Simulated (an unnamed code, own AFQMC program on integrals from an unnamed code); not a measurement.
# AlGe (quartet): quantum Monte Carlo beside coupled cluster at distance Ge1–Al2 = 3.852 Å, cc-pVDZ

Aim: compute AlGe (quartet) with auxiliary-field quantum Monte Carlo on the same integrals as coupled cluster, and set the energies side by side.

Method: cc-pVDZ, frozen cores; program: unnamed code, Gaussian basis, and an in-house AFQMC program on its integrals; all values are calculated.

To be run: Full CI; PBE (unrestricted); CCSD(T) on UHF; r2SCAN (unrestricted); PBE0 (unrestricted); Full CI; B3LYP (unrestricted); wB97M-V (unrestricted); B2PLYP (unrestricted); Full CI (sextet); CCSDT(Q) on UHF; CCSDTQ on UHF; Phaseless AFQMC, CISD trial on UHF; Phaseless AFQMC, CISD trial on UHF; Phaseless AFQMC, CID trial on UHF.

4 further runs of the same task are left out: 4 that didn't finish.

### Step 1. The geometry

The geometry derives from a PBE0/def2-TZVP stationary point (not a proven minimum). One bond is set to the value named and the two fragments are kept rigid. No spin-orbit coupling is included. The filled d shell of Ge may be among the frozen orbitals whatever the setting's name suggests; the logs give the count.

2 atoms, charge 0, spin multiplicity 4.

Atoms are counted from 1 here; the program's logs count them from 0.

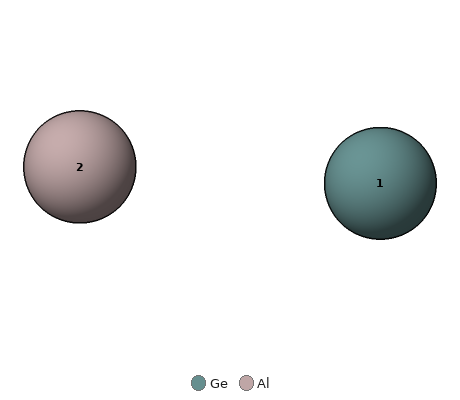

The structure; germanium teal, aluminium light grey; atoms are numbered from 1 in the order of the file.

### Step 2. Full CI

in.yaml

```yaml
crystal:
  periodic: [false, false, false]
  atoms:
    - {symbol: Ge, position_ang: [0.000000, 0.000000, 0.000000]}
    - {symbol: Al, position_ang: [0.000000, 0.000000, 3.852000]}
basis:
  gaussian: {orbitals: cc-pVDZ}
magnetization: {spin_polarized: false, initial_magnetization: 3}
correlation: {method: fci, electrons: outside_noble_gas}
```

The run is started by

```bash
$ dft run in.yaml --threads 1 --pin off --events-out ev --progress --plain --max-ram 16896MiB --backend cuda --devices 0, --max-vram 18GiB
```

Standard output (excerpt; [...] marks lines left out):

```text
Functional definition: HF
  name "HF"
  cite "Fock, Z. Phys. 61, 126 (1930) doi:10.1007/BF01340294"
  parent pbe
[...]
843 factors; integrals over basis functions are off by at most 1.1e-7 eV
[...]
mean field -63053.52135841 eV, -2317.1741707097 hartree, gradient 2.3e-6 eV, S^2 3.750000; 18 other end points of the search recorded, 0 dependent functions left out
[...]
determinant -63053.52135841 eV, -2317.1741707097 hartree, with singles and doubles -63056.62360634 eV, -2317.2881762184 hartree
determinant -63053.22238220 eV, -2317.1631835366 hartree, with singles and doubles -63056.35644097 eV, -2317.2783580721 hartree
determinant -63053.09443460 eV, -2317.1584815490 hartree, with singles and doubles -63056.12984269 eV, -2317.2700307389 hartree
determinant -63053.52135841 eV, -2317.1741707097 hartree, with singles and doubles -63056.62418923 eV, -2317.2881976391 hartree
determinant -63053.22238220 eV, -2317.1631835366 hartree, with singles and doubles -63056.38082848 eV, -2317.2792542967 hartree
determinant -63053.09443460 eV, -2317.1584815490 hartree, with singles and doubles -63056.12945852 eV, -2317.2700166211 hartree
19 core orbitals not correlated: weight in the atoms' cores, before any rotation towards them, 1.000 or more for the frozen orbitals, at most 0.000 for the correlated occupied ones
reference -63053.52135841 eV, -2317.1741707097 hartree; 5, 2 occupied and 21, 24 virtual orbitals, 843 factors
state -63056.82151828 eV, -2317.2954493479 hartree
Total energy: -63056.82151828 eV, -2317.2954493479 hartree
```

Wall time 16 s (1 × NVIDIA H100 80GB HBM3 with 1 thread of AMD EPYC 7R13 (Zen 3), shared host); peak host memory 1.5 GiB.

From the report: 5,352,180 determinants, symmetry A2.

### Step 3. PBE (unrestricted)

in.yaml

```yaml
crystal:
  periodic: [false, false, false]
  atoms:
    - {symbol: Ge, position_ang: [0.000000, 0.000000, 0.000000]}
    - {symbol: Al, position_ang: [0.000000, 0.000000, 3.852000]}
basis:
  gaussian: {orbitals: cc-pVDZ}
magnetization: {spin_polarized: true, initial_magnetization: 3}
hamiltonian: {xc: {name: PBE}}
output: {orbitals: {seedname: orbitals}}
```

The run is started by

```bash
$ dft run in.yaml --threads 1 --pin off --events-out ev --progress --plain --max-ram 5632MiB --backend cpu
```

Standard output (excerpt; [...] marks lines left out):

```text
Functional definition: PBE
  name "PBE"
  cite "Perdew, Burke & Ernzerhof, Phys. Rev. Lett. 77, 3865 (1996) doi:10.1103/PhysRevLett.77.3865"
  parent pbe
[...]
511 factors; integrals over basis functions are off by at most 6.8e-4 eV
[...]
mean field -63098.81710913 eV, -2318.8387588463 hartree, gradient 2.6e-5 eV, S^2 3.750988; 9 other end points of the search recorded, 0 dependent functions left out
reference -63098.81714448 eV, -2318.8387601453 hartree; 24, 21 occupied and 21, 24 virtual orbitals, 511 factors
Total energy: -63098.81714448 eV, -2318.8387601453 hartree
```

It took 3.7 s on 1 thread of AMD EPYC 7R13 (Zen 3), shared host; peak memory 1.5 GiB.

From the report: ⟨S²⟩ of the determinant 3.751 (pure quartet: 3.75).

### Step 4. CCSD(T) on UHF

Edit in.yaml of step 3 so:

```diff
@@ -8,3 +8,2 @@
 magnetization: {spin_polarized: true, initial_magnetization: 3}
-hamiltonian: {xc: {name: PBE}}
-output: {orbitals: {seedname: orbitals}}
+correlation: {method: ccsd_t, electrons: outside_noble_gas, hamiltonian_folder: ham}
```

The run is started by

```bash
$ dft run in.yaml --threads 1 --pin off --events-out ev --progress --plain --max-ram 16896MiB --backend cuda --devices 0, --max-vram 18GiB
```

Standard output (excerpt; [...] marks lines left out):

```text
Functional definition: HF
  name "HF"
  cite "Fock, Z. Phys. 61, 126 (1930) doi:10.1007/BF01340294"
  parent pbe
[...]
511 factors; integrals over basis functions are off by at most 6.8e-4 eV
[...]
mean field -63053.66955737 eV, -2317.1796169210 hartree, gradient 1.7e-6 eV, S^2 3.775508; 24 other end points of the search recorded, 0 dependent functions left out
determinant -63053.66955737 eV, -2317.1796169210 hartree, with singles and doubles -63056.63332343 eV, -2317.2885333149 hartree
determinant -63053.38812578 eV, -2317.1692745008 hartree, with singles and doubles -63056.35629846 eV, -2317.2783528349 hartree
determinant -63053.27949681 eV, -2317.1652824600 hartree, with singles and doubles -63056.14480001 eV, -2317.2705804104 hartree
determinant -63053.19926322 eV, -2317.1623339300 hartree, with singles and doubles -63056.06262714 eV, -2317.2675606129 hartree
[...]
determinant -63053.66955737 eV, -2317.1796169210 hartree, with singles and doubles -63056.63441333 eV, -2317.2885733679 hartree
determinant -63053.38812578 eV, -2317.1692745008 hartree, with singles and doubles -63056.37474298 eV, -2317.2790306587 hartree
determinant -63053.27949681 eV, -2317.1652824600 hartree, with singles and doubles -63056.14446257 eV, -2317.2705680097 hartree
determinant -63053.10883924 eV, -2317.1590109099 hartree, with singles and doubles -63056.50845284 eV, -2317.2839444053 hartree
19 core orbitals not correlated: weight in the atoms' cores, before any rotation towards them, 1.000 or more for the frozen orbitals, at most 0.000 for the correlated occupied ones
reference -63053.66955737 eV, -2317.1796169210 hartree; 5, 2 occupied and 21, 24 virtual orbitals, 511 factors
second order -2.07798919 eV of doubles, -0.00000000 eV of singles
cycle   1  -2.96485887 eV  change   -2.9e-6 eV  update   2.1e-6
perturbative correction -0.08387061 eV, -0.0030821882 hartree
Total energy: -63056.71828685 eV, -2317.2916556630 hartree
```

Run time: 9.5 s. Hardware: 1 × NVIDIA H100 80GB HBM3 with 1 thread of AMD EPYC 7R13 (Zen 3), shared host; peak host memory 1.5 GiB.

From the report: ⟨S²⟩ of the determinant 3.776 (pure quartet: 3.75); correlation -3.0487 eV; T1 0.042; largest double amplitude 0.10.

This run also writes the integrals to the folder ham.

### Step 5. r2SCAN (unrestricted)

Edit in.yaml of step 4 so:

```diff
@@ -8,2 +8,2 @@
 magnetization: {spin_polarized: true, initial_magnetization: 3}
-correlation: {method: ccsd_t, electrons: outside_noble_gas, hamiltonian_folder: ham}
+hamiltonian: {xc: {name: r2SCAN}}
```

The run is started by

```bash
$ dft run in.yaml --threads 1 --pin off --events-out ev --progress --plain --max-ram 5632MiB --backend cpu
```

Standard output (excerpt; [...] marks lines left out):

```text
Functional definition: r2SCAN
  name "r2SCAN"
  cite "Furness, Kaplan, Ning, Perdew & Sun, J. Phys. Chem. Lett. 11, 8208 (2020) doi:10.1021/acs.jpclett.0c02405"
  cite "Furness, Kaplan, Ning, Perdew & Sun, J. Phys. Chem. Lett. 11, 9248 (2020) doi:10.1021/acs.jpclett.0c03077"
  parent r2scan
[...]
511 factors; integrals over basis functions are off by at most 6.8e-4 eV
[...]
mean field -63109.70673543 eV, -2319.2389452315 hartree, gradient 6.2e-6 eV, S^2 3.754191; 9 other end points of the search recorded, 0 dependent functions left out
reference -63109.70674811 eV, -2319.2389456973 hartree; 24, 21 occupied and 21, 24 virtual orbitals, 511 factors
Total energy: -63109.70674811 eV, -2319.2389456973 hartree
```

Run time: 9.5 s. Hardware: 1 thread of AMD EPYC 7R13 (Zen 3), shared host; peak memory 1.5 GiB.

From the report: ⟨S²⟩ of the determinant 3.754 (pure quartet: 3.75).

### Step 6. PBE0 (unrestricted)

Edit in.yaml of step 5 so:

```diff
@@ -8,2 +8,3 @@
 magnetization: {spin_polarized: true, initial_magnetization: 3}
-hamiltonian: {xc: {name: r2SCAN}}
+hamiltonian: {xc: {name: PBE0}}
+output: {orbitals: {seedname: orbitals}}
```

Launched as before.

Standard output (excerpt; [...] marks lines left out):

```text
Functional definition: PBE0
  name "PBE0"
  cite "Adamo & Barone, J. Chem. Phys. 110, 6158 (1999) doi:10.1063/1.478522"
  cite "Perdew, Burke & Ernzerhof, Phys. Rev. Lett. 77, 3865 (1996) doi:10.1103/PhysRevLett.77.3865"
  parent pbe
[...]
511 factors; integrals over basis functions are off by at most 6.8e-4 eV
[...]
mean field -63100.62596107 eV, -2318.9052329287 hartree, gradient 6.9e-6 eV, S^2 3.754322; 8 other end points of the search recorded, 0 dependent functions left out
reference -63100.62598618 eV, -2318.9052338515 hartree; 24, 21 occupied and 21, 24 virtual orbitals, 511 factors
Total energy: -63100.62598618 eV, -2318.9052338515 hartree
```

It took 3.8 s on 1 thread of AMD EPYC 7R13 (Zen 3), shared host; peak memory 1.5 GiB.

From the report: ⟨S²⟩ of the determinant 3.754 (pure quartet: 3.75).

### Step 7. Full CI

in.yaml

```yaml
hamiltonian:
  integrals:
    folder: ../ham
correlation: {method: fci}
```

The run is started by

```bash
$ dft run in.yaml --threads 1 --pin off --events-out ev --progress --plain --max-ram 16896MiB --backend cuda --devices 0, --max-vram 18GiB
```

Standard output:

```text
Functional definition: HF
  name "HF"
  cite "Fock, Z. Phys. 61, 126 (1930) doi:10.1007/BF01340294"
  parent pbe
  exchange = exact_x
  correlation = 0
reference -63053.66955737 eV, -2317.1796169210 hartree; 5, 2 occupied and 21, 24 virtual orbitals, 511 factors
state -63056.82987749 eV, -2317.2957565432 hartree
Total energy: -63056.82987749 eV, -2317.2957565432 hartree
```

Run time: 11 s. Hardware: 1 × NVIDIA H100 80GB HBM3 with 1 thread of AMD EPYC 7R13 (Zen 3), shared host; peak host memory 1.5 GiB.

From the report: 5,352,180 determinants.

### Step 8. B3LYP (unrestricted)

in.yaml

```yaml
crystal:
  periodic: [false, false, false]
  atoms:
    - {symbol: Ge, position_ang: [0.000000, 0.000000, 0.000000]}
    - {symbol: Al, position_ang: [0.000000, 0.000000, 3.852000]}
basis:
  gaussian: {orbitals: cc-pVDZ}
magnetization: {spin_polarized: true, initial_magnetization: 3}
hamiltonian: {xc: {name: B3LYP}}
```

The run is started by

```bash
$ dft run in.yaml --threads 1 --pin off --events-out ev --progress --plain --max-ram 5632MiB --backend cpu
```

Standard output (excerpt; [...] marks lines left out):

```text
Functional definition: B3LYP
  name "B3LYP"
  cite "Stephens, Devlin, Chabalowski & Frisch, J. Phys. Chem. 98, 11623 (1994) doi:10.1021/j100096a001"
  cite "Becke, Phys. Rev. A 38, 3098 (1988) doi:10.1103/PhysRevA.38.3098"
  cite "Lee, Yang & Parr, Phys. Rev. B 37, 785 (1988) doi:10.1103/PhysRevB.37.785"
  cite "Vosko, Wilk & Nusair, Can. J. Phys. 58, 1200 (1980) doi:10.1139/p80-159"
[...]
511 factors; integrals over basis functions are off by at most 6.8e-4 eV
[...]
mean field -63112.75514289 eV, -2319.3509721391 hartree, gradient 8.1e-6 eV, S^2 3.752108; 10 other end points of the search recorded, 0 dependent functions left out
reference -63112.75533941 eV, -2319.3509793613 hartree; 24, 21 occupied and 21, 24 virtual orbitals, 511 factors
Total energy: -63112.75533941 eV, -2319.3509793613 hartree
```

It took 6 s on 1 thread of AMD EPYC 7R13 (Zen 3), shared host; peak memory 1.5 GiB.

From the report: ⟨S²⟩ of the determinant 3.752 (pure quartet: 3.75).

### Step 9. wB97M-V (unrestricted)

Edit in.yaml of step 8 so:

```diff
@@ -8,2 +8,3 @@
 magnetization: {spin_polarized: true, initial_magnetization: 3}
-hamiltonian: {xc: {name: B3LYP}}
+hamiltonian: {xc: {name: wB97M-V}}
+output: {orbitals: {seedname: orbitals}}
```

The command is unchanged.

Standard output (excerpt; [...] marks lines left out):

```text
Functional definition: wB97M-V
  name "wB97M-V"
  cite "Mardirossian & Head-Gordon, J. Chem. Phys. 144, 214110 (2016) doi:10.1063/1.4952647"
  cite "Becke, J. Chem. Phys. 107, 8554 (1997) doi:10.1063/1.475007"
  cite "Vydrov & Van Voorhis, J. Chem. Phys. 133, 244103 (2010) doi:10.1063/1.3521275"
  # Of w^i u^j: cxij and so on, Table III.
[...]
  gx(w, u) = 1 - cx + cx01*u + cx10*w
  gss(w, u) = css00 + css04*u^4 + css10*w + css20*w^2 + css43*w^4*u^3
  gos(w, u) = cos00 + cos10*w + (cos20 + cos21*u)*w^2 + (cos60 + cos61*u)*w^6
[...]
      + integral(e_c_pw_mod_opposite_spin*gos(b97_w_opposite, b97_u_opposite)) + vv10(b, c)
511 factors; integrals over basis functions are off by at most 6.8e-4 eV
147 factors; integrals over basis functions are off by at most 1.3e-5 eV
[...]
mean field -63107.32704450 eV, -2319.1514932029 hartree, gradient 1.7e-5 eV, S^2 3.754037; 3 other end points of the search recorded, 0 dependent functions left out
reference -63107.32707647 eV, -2319.1514943775 hartree; 24, 21 occupied and 21, 24 virtual orbitals, 511 factors
Total energy: -63107.32707647 eV, -2319.1514943775 hartree
```

Wall time 8.5 s (1 thread of AMD EPYC 7R13 (Zen 3), shared host); peak memory 1.5 GiB.

From the report: ⟨S²⟩ of the determinant 3.754 (pure quartet: 3.75).

### Step 10. B2PLYP (unrestricted)

Edit in.yaml of step 9 so:

```diff
@@ -8,3 +8,3 @@
 magnetization: {spin_polarized: true, initial_magnetization: 3}
-hamiltonian: {xc: {name: wB97M-V}}
-output: {orbitals: {seedname: orbitals}}
+hamiltonian: {xc: {name: B2PLYP}}
+correlation: {electrons: outside_noble_gas}
```

The command is unchanged.

Standard output (excerpt; [...] marks lines left out):

```text
Functional definition: B2PLYP
  name "B2PLYP"
  cite "Grimme, J. Chem. Phys. 124, 034108 (2006) doi:10.1063/1.2148954"
  cite "Becke, Phys. Rev. A 38, 3098 (1988) doi:10.1103/PhysRevA.38.3098"
  cite "Lee, Yang & Parr, Phys. Rev. B 37, 785 (1988) doi:10.1103/PhysRevB.37.785"
[...]
511 factors; integrals over basis functions are off by at most 6.8e-4 eV
[...]
mean field -63095.51448804 eV, -2318.7173897598 hartree, gradient 4.8e-6 eV, S^2 3.759451; 8 other end points of the search recorded, 0 dependent functions left out
19 core orbitals not correlated: weight in the atoms' cores, before any rotation towards them, 1.000 or more for the frozen orbitals, at most 0.000 for the correlated occupied ones
reference -63095.51461054 eV, -2318.7173942614 hartree; 5, 2 occupied and 21, 24 virtual orbitals, 511 factors
second order -2.83717389 eV of doubles, -0.00000000 eV of singles
Total energy: -63096.28064749 eV, -2318.7455456001 hartree
```

It took 5.5 s on 1 thread of AMD EPYC 7R13 (Zen 3), shared host; peak memory 1.5 GiB.

From the report: ⟨S²⟩ of the determinant 3.759 (pure quartet: 3.75).

### Step 11. Full CI (sextet)

in.yaml

```yaml
crystal:
  periodic: [false, false, false]
  atoms:
    - {symbol: Ge, position_ang: [0.000000, 0.000000, 0.000000]}
    - {symbol: Al, position_ang: [0.000000, 0.000000, 3.852000]}
basis:
  gaussian: {orbitals: cc-pVDZ}
magnetization: {spin_polarized: false, initial_magnetization: 5}
correlation: {method: fci, electrons: outside_noble_gas}
```

The run is started by

```bash
$ dft run in.yaml --threads 1 --pin off --events-out ev --progress --plain --max-ram 16896MiB --backend cuda --devices 0, --max-vram 18GiB
```

Standard output (excerpt; [...] marks lines left out):

```text
Functional definition: HF
  name "HF"
  cite "Fock, Z. Phys. 61, 126 (1930) doi:10.1007/BF01340294"
  parent pbe
[...]
843 factors; integrals over basis functions are off by at most 1.1e-7 eV
[...]
mean field -63050.96888758 eV, -2317.0803691370 hartree, gradient 3.3e-6 eV, S^2 8.750000; 20 other end points of the search recorded, 0 dependent functions left out
[...]
determinant -63050.96888758 eV, -2317.0803691370 hartree, with singles and doubles -63053.02518277 eV, -2317.1559365912 hartree
determinant -63050.44668799 eV, -2317.0611786560 hartree, with singles and doubles -63052.43930328 eV, -2317.1344059171 hartree
determinant -63049.92836427 eV, -2317.0421306104 hartree, with singles and doubles -63051.91725236 eV, -2317.1152208997 hartree
determinant -63049.59087245 eV, -2317.0297280149 hartree, with singles and doubles -63051.56127423 eV, -2317.1021389448 hartree
19 core orbitals not correlated: weight in the atoms' cores, before any rotation towards them, 1.000 or more for the frozen orbitals, at most 0.000 for the correlated occupied ones
reference -63050.96888758 eV, -2317.0803691370 hartree; 6, 1 occupied and 20, 25 virtual orbitals, 843 factors
state -63053.19269890 eV, -2317.1620926957 hartree
Total energy: -63053.19269890 eV, -2317.1620926957 hartree
```

Wall time 33 s (1 × NVIDIA H100 80GB HBM3 with 1 thread of AMD EPYC 7R13 (Zen 3), shared host); peak host memory 1.5 GiB.

From the report: 1,496,572 determinants, symmetry B2.

### Step 12. CCSDT(Q) on UHF

in.yaml

```yaml
crystal:
  periodic: [false, false, false]
  atoms:
    - {symbol: Ge, position_ang: [0.000000, 0.000000, 0.000000]}
    - {symbol: Al, position_ang: [0.000000, 0.000000, 3.852000]}
basis:
  gaussian: {orbitals: cc-pVDZ}
magnetization: {spin_polarized: true, initial_magnetization: 3}
correlation: {method: ccsdt_q, electrons: outside_noble_gas}
```

The command is unchanged.

Standard output (excerpt; [...] marks lines left out):

```text
Functional definition: HF
  name "HF"
  cite "Fock, Z. Phys. 61, 126 (1930) doi:10.1007/BF01340294"
  parent pbe
[...]
843 factors; integrals over basis functions are off by at most 1.1e-7 eV
[...]
mean field -63053.66957537 eV, -2317.1796175826 hartree, gradient 6.1e-6 eV, S^2 3.775508; 26 other end points of the search recorded, 0 dependent functions left out
determinant -63053.66957537 eV, -2317.1796175826 hartree, with singles and doubles -63056.63334806 eV, -2317.2885342202 hartree
determinant -63053.38816097 eV, -2317.1692757942 hartree, with singles and doubles -63056.35633724 eV, -2317.2783542602 hartree
determinant -63053.27953327 eV, -2317.1652837997 hartree, with singles and doubles -63056.14484161 eV, -2317.2705819390 hartree
determinant -63053.19931512 eV, -2317.1623358371 hartree, with singles and doubles -63056.06268500 eV, -2317.2675627394 hartree
[...]
determinant -63053.38816097 eV, -2317.1692757942 hartree, with singles and doubles -63056.37478052 eV, -2317.2790320383 hartree
determinant -63053.27953327 eV, -2317.1652837997 hartree, with singles and doubles -63056.14449199 eV, -2317.2705690909 hartree
determinant -63053.10887159 eV, -2317.1590120987 hartree, with singles and doubles -63056.50852213 eV, -2317.2839469518 hartree
19 core orbitals not correlated: weight in the atoms' cores, before any rotation towards them, 1.000 or more for the frozen orbitals, at most 0.000 for the correlated occupied ones
reference -63053.66957537 eV, -2317.1796175826 hartree; 5, 2 occupied and 21, 24 virtual orbitals, 843 factors
second order -2.07799950 eV of doubles, -0.00000000 eV of singles
cycle   1  -2.64324806 eV  change   -5.7e-1 eV  update   8.6e-2
[...]
cycle  25  -3.13790732 eV  change    2.7e-8 eV  update   7.3e-7
perturbative correction -0.02685557 eV, -0.0009869239 hartree
Total energy: -63056.83433826 eV, -2317.2959204735 hartree
```

It took 38 s on 1 × NVIDIA H100 80GB HBM3 with 1 thread of AMD EPYC 7R13 (Zen 3), shared host; peak host memory 1.5 GiB.

From the report: ⟨S²⟩ of the determinant 3.776 (pure quartet: 3.75); correlation -3.1648 eV; T1 0.088; largest double amplitude 0.23.

### Step 13. CCSDTQ on UHF

Edit in.yaml of step 12 so:

```diff
@@ -8,2 +8,2 @@
 magnetization: {spin_polarized: true, initial_magnetization: 3}
-correlation: {method: ccsdt_q, electrons: outside_noble_gas}
+correlation: {method: ccsdtq, electrons: outside_noble_gas}
```

Launched as before.

Standard output (excerpt; [...] marks lines left out):

```text
Functional definition: HF
  name "HF"
  cite "Fock, Z. Phys. 61, 126 (1930) doi:10.1007/BF01340294"
  parent pbe
[...]
843 factors; integrals over basis functions are off by at most 1.1e-7 eV
[...]
mean field -63053.66957537 eV, -2317.1796175826 hartree, gradient 6.1e-6 eV, S^2 3.775508; 26 other end points of the search recorded, 0 dependent functions left out
determinant -63053.66957537 eV, -2317.1796175826 hartree, with singles and doubles -63056.63334806 eV, -2317.2885342202 hartree
determinant -63053.38816097 eV, -2317.1692757942 hartree, with singles and doubles -63056.35633724 eV, -2317.2783542602 hartree
determinant -63053.27953327 eV, -2317.1652837997 hartree, with singles and doubles -63056.14484161 eV, -2317.2705819390 hartree
determinant -63053.19931512 eV, -2317.1623358371 hartree, with singles and doubles -63056.06268500 eV, -2317.2675627394 hartree
[...]
determinant -63053.66957537 eV, -2317.1796175826 hartree, with singles and doubles -63056.63443838 eV, -2317.2885742885 hartree
determinant -63053.38816097 eV, -2317.1692757942 hartree, with singles and doubles -63056.37478052 eV, -2317.2790320383 hartree
determinant -63053.27953327 eV, -2317.1652837997 hartree, with singles and doubles -63056.14449199 eV, -2317.2705690909 hartree
determinant -63053.10887159 eV, -2317.1590120987 hartree, with singles and doubles -63056.50852213 eV, -2317.2839469518 hartree
19 core orbitals not correlated: weight in the atoms' cores, before any rotation towards them, 1.000 or more for the frozen orbitals, at most 0.000 for the correlated occupied ones
reference -63053.66957537 eV, -2317.1796175826 hartree; 5, 2 occupied and 21, 24 virtual orbitals, 843 factors
second order -2.07799950 eV of doubles, -0.00000000 eV of singles
cycle   1  -2.64324806 eV  change   -5.7e-1 eV  update   8.6e-2
[...]
cycle  30  -3.15957622 eV  change    1.5e-8 eV  update   3.8e-7
Total energy: -63056.82915159 eV, -2317.2957298671 hartree
```

Wall time 62 s (1 × NVIDIA H100 80GB HBM3 with 1 thread of AMD EPYC 7R13 (Zen 3), shared host); peak host memory 1.5 GiB.

From the report: ⟨S²⟩ of the determinant 3.776 (pure quartet: 3.75); correlation -3.1596 eV; T1 0.096; largest double amplitude 0.26.

(Part 1 of 2 ends here.)
